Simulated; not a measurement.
# LiPd (P-6m2): phonons along a line and the smearing, part 2 of 2

Aim: see how the phonons of LiPd (P-6m2) along the first symmetry line respond to the electronic smearing. The first relaxation steps of the session are not shown, so no cell shown is the starting entry, unless a step says so.

DFT PBEsol, scalar-relativistic, plane waves, PAW; PAW set soft_1.

So far. Step 2 (Relaxing tightly for phonons): The largest force is now zero by symmetry and the largest stress component 0.0082 GPa, small enough for phonons. Step 4 (Phonons along a line: Fermi–Dirac smearing of 0.25 eV): Against step 3 (now smearing width 0.25 eV), the free energy moves by -28.1 meV an atom. The relaxed cell has a = 2.738, c = 4.158 Å (conventional setting).

## (5) Phonons along a line: Fermi–Dirac smearing of 0.04 eV (continued)

Each wavevector solved by linear response. Table of frequency by |q| along the line:

```tsv
|q| along the line (Å⁻¹)	mode 1 (cm⁻¹)	mode 2 (cm⁻¹)	mode 3 (cm⁻¹)	mode 4 (cm⁻¹)	mode 5 (cm⁻¹)	mode 6 (cm⁻¹)
0.000	0	0	0	190	190	406
0.110	10.4	15.6	30.5	192	198	406
0.331	31.5	44.7	86.7	205	254	404
0.552	54.0	70.8	133	225	327	400
0.773	76.7	91.7	167	246	392	394
0.994	99.3	106	188	262	388	438
1.214	115	115	199	271	384	463
```

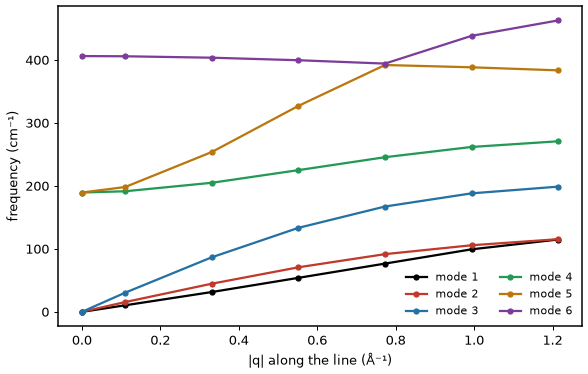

Frequency against |q| along the line.

Against step 3 (now smearing width 0.04 eV), the free energy moves by +4.5 meV an atom.

## (6) Wavevectors along a line: Methfessel–Paxton smearing of 0.2 eV

Each wavevector is solved by itself, so no interpolation smooths a dip of the branch.

File input.yaml:

```yaml
crystal:
  lattice:
    - [2.7382042933, 0.0, 0.0]
    - [-1.3691021467, 2.3713544788, 0.0]
    - [0.0, 0.0, 4.1582263998]
  atoms:
    - { symbol: Li, position: [0.0, 0.0, 0.0] }
    - { symbol: Pd, position: [0.3333333333, 0.6666666667, 0.5] }
kpoints:
  mp_grid: { grid: [24, 24, 12] }
hamiltonian:
  xc: pbesol
  pseudopotentials: { kind: paw, paw: { folder: soft_1 }, xc_functional: pbe }
scf:
  occupations: { method: methfessel_paxton, width: 0.2 }
output:
  eigenvalues: true
phonons:
  method: dfpt
  qpoints:
    - [0, 0, 0]
    - [0.041666667, 0.0, 0.0]
    - [0.125, 0.0, 0.0]
    - [0.208333333, 0.0, 0.0]
    - [0.291666667, 0.0, 0.0]
    - [0.375, 0.0, 0.0]
    - [0.458333333, 0.0, 0.0]
```

Command:

```sh
$ dft run input.yaml --threads 4 --pin off --max-ram 12288MiB --backend cpu --events-out ev --progress --plain --runs-dir out
```

Numbers of over 12 decimals in the logs are rounded to 6 here.

The log of the run:

```text
[...]
Crystal: 2 atoms, lattice volume = 27.000 Å³
Basis set: ecut = 420 eV, 523 PW (Γ), exchange–correlation on 40×40×60 points (8 copies of the dense FFT grid, shifted against one another)
Bands: 15, of which v1, the nominal top of the filled ones, is band 11 counted from 1 (10 counted from 0)
Symmetry: 12 space group operations
k-points: 427 of 6912 (time reversal used)
[...]
SCF iter   1: F=—  HF=-7115.161387 eV  |F-HF|=—  |Δ(HF+E_count)|=         —  Δρ=2.58e-1  dr2=2.98e1  ethr=3.10e-3  ⟨swp⟩=5.0  Hψ=28277  notcnv=0
[...]
SCF iter  10: F=-7110.503186 eV  HF=-7110.503186 eV  |F-HF|=9.09e-13  |Δ(HF+E_count)|=  8.19e-12  S|Δr|=    0.00e0  Δρ=3.32e-8  dr2=3.40e-13  ethr=1.00e-12  ⟨swp⟩=6.4  Hψ=26221  notcnv=0
[...]
SCF 1 converged in 10 iterations: F = -7110.503186 eV  dr2 = 3.40e-13
[...]
SCF converged after 10 iterations
Stability not checked: this state was not tested for a lower state beside it, because cold or Methfessel-Paxton smearing, or corrected tetrahedra, fill the levels in a way that the test cannot read (fill_not_monotonic; see scf.lower_state_search)
Free energy (F): -7110.503186 eV
[...]
Internal energy: -7110.503194 eV  (E = F + TS)
E sigma→0 (E₀):  -7110.503188 eV
Entropy (-TS):   0.000008 eV (0.004 meV/atom)
Fermi energy:    11.920556 eV
[...]
--- Band table (eV; the first three rows and the last of 427) ---
  k-point 0: bands = [... 7 lower, 9.2845, 9.2845, 10.8865, 10.8865, 12.9614, 19.4928, 28.7622, 28.7622]
  k-point 1: bands = [... 7 lower, 9.2854, 9.2854, 10.8833, 10.8833, 12.7516, 19.7842, 28.7683, 28.7683]
  k-point 2: bands = [... 7 lower, 9.2877, 9.2877, 10.8746, 10.8746, 12.2168, 20.5629, 28.7754, 28.7754]
  k-point 426: bands = [... 7 lower, 8.9636, 9.1769, 10.2661, 14.9409, 17.4587, 18.1852, 19.2399, 19.5711]
[...]
ASR residual: 3.650e-5 → 0.000e0 eV/Å²; symmetrization residual: 2.689e-7 eV/Å²
  ASR residual per site (eV/Å²): 1.96e-6 3.65e-5
  Γ frequencies (cm⁻¹): 0.00 0.00 0.00 189.37 189.37 406.06
[...]
--- Phonons (arbitrary-q DFPT): 7 explicit q-points ---
[...]
```

It took 9.1 min on 4 threads of Arm Neoverse V2, shared host; peak memory 3.5 GiB.

Each wavevector solved by linear response. Table of frequency by |q| along the line:

```tsv
|q| along the line (Å⁻¹)	mode 1 (cm⁻¹)	mode 2 (cm⁻¹)	mode 3 (cm⁻¹)	mode 4 (cm⁻¹)	mode 5 (cm⁻¹)	mode 6 (cm⁻¹)
0.000	0	0	0	189	189	406
0.110	10.4	15.6	30.5	192	198	406
0.331	31.5	44.8	86.7	205	254	404
0.552	54	70.8	133	225	327	400
0.773	76.7	91.7	167	246	392	394
0.994	99.3	106	188	262	388	438
1.214	115	115	199	271	383	463
```

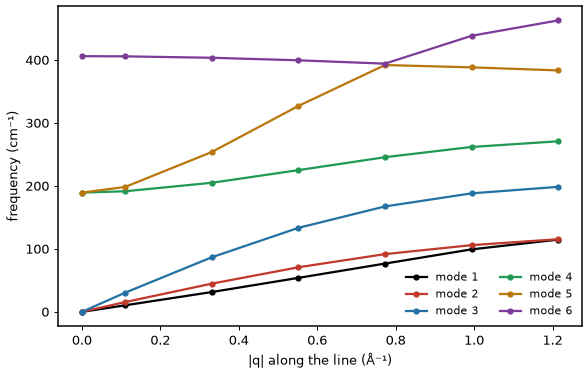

Frequency against |q| along the line.

Against step 3 (now occupations Methfessel-Paxton and smearing width 0.2 eV), the free energy moves by +5.4 meV an atom.

## (7) Smearing and the soft branch

Table of lowest frequency by |q| along the line:

```tsv
|q| along the line (Å⁻¹)	fermi dirac 0.1 eV, k 24x24x12 (cm⁻¹)	fermi dirac 0.25 eV, k 24x24x12 (cm⁻¹)	fermi dirac 0.04 eV, k 24x24x12 (cm⁻¹)	methfessel paxton 0.2 eV, k 24x24x12 (cm⁻¹)
0.000	0	0	0	0
0.110	10.5	10.7	10.4	10.4
0.331	31.8	32.4	31.5	31.5
0.552	54.2	55.0	54.0	54
0.773	77.2	78.1	76.7	76.7
0.994	99.5	99.7	99.3	99.3
1.214	114	113	115	115
```

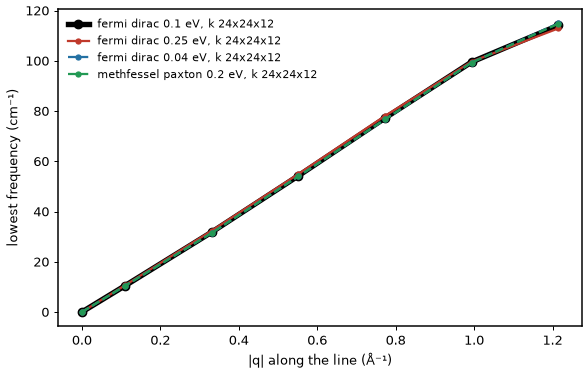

Lowest frequency, plotted against |q| along the line.

## (8) What came out

| Item | Value |
| --- | --- |
| phonon run of the rows without a label of their own | PBEsol, k 24×24×12 |
| lowest branch at the last solved point, Fermi–Dirac 0.1 eV | 114 cm⁻¹ at \|q\| = 1.21 Å⁻¹ |
| lowest branch at the last solved point, Fermi–Dirac 0.25 eV | 113 cm⁻¹ at \|q\| = 1.21 Å⁻¹ |
| lowest branch at the last solved point, Fermi–Dirac 0.04 eV | 115 cm⁻¹ at \|q\| = 1.21 Å⁻¹ |
| lowest branch at the last solved point, Methfessel–Paxton 0.2 eV | 115 cm⁻¹ at \|q\| = 1.21 Å⁻¹ |

**Reading.** No branch softens by more than 4 % of the top frequency as the smearing narrows, so no anomaly that hangs on the smearing shows at these points. The line holds 7 wavevectors, so a narrow dip between them would be missed. Between Fermi–Dirac 0.25 eV and Fermi–Dirac 0.04 eV the largest change, with modes counted by rank of frequency, is in mode 5 at |q| = 1.21 Å⁻¹, from 387 to 384 cm⁻¹; the branches hardly feel the smearing. Where branches cross, a count by rank can hide a softening. At the narrowest width the k mesh may not resolve the Fermi surface, so part of the change can be mesh noise. The PAW files were made for PBE; under other functionals the run regenerates their frozen core.

[Logs are printed without paths, hosts, clocks, repeated set-up lines and the standing remarks that a program may print on its own settings, such as how far it seeks lower states.]

[Hosts, paths, dates, database ids (printed as entryN), source tags and the programs' standing remarks are cut or masked in the printed files.]
